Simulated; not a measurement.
# Infrared spectrum of SrAlSiH from first principles

SrAlSiH, trigonal, space group P3m1 (No. 156), with a = 4.173 Å and c = 4.721 Å. Zone-centre modes computed with LDA by linear response (a plane-wave cutoff of 420 eV and 12 × 12 × 8 k-points), at the computed lattice constants. Each line is drawn with a width of 10 cm⁻¹, chosen for the plot; the lines are those of transverse modes, and the longitudinal ones of polar modes lie higher.

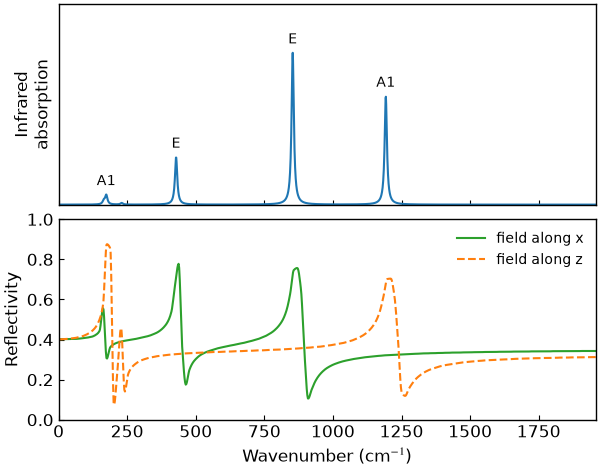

Of the 12 modes at the zone centre three are acoustic. The other 9 lie at six frequencies. In the infrared spectrum the E mode at 853.3 cm⁻¹ is the strongest. The reflectivity treats each mode as an oscillator whose damping is assumed to be 2 % of its frequency.

```
frequency (cm⁻¹)  modes  symmetry  infrared (strongest = 100)
           164.8      2         E                         2.3
           173.8      1        A1                         6.1
           229.8      1        A1                         1.1
           428.3      2         E                          31
           853.3      2         E                         100
          1192.6      1        A1                          71
```

The run says nothing on whether this crystal structure is the stable one.

Cost of the run (DFPT phonons, LDA, SrAlSiH, 4 atoms, k-mesh 12×12×8, cutoff 420 eV): 1.8 min of wall time on 2 threads of Intel Xeon 6975P-C (Granite Rapids), shared host.
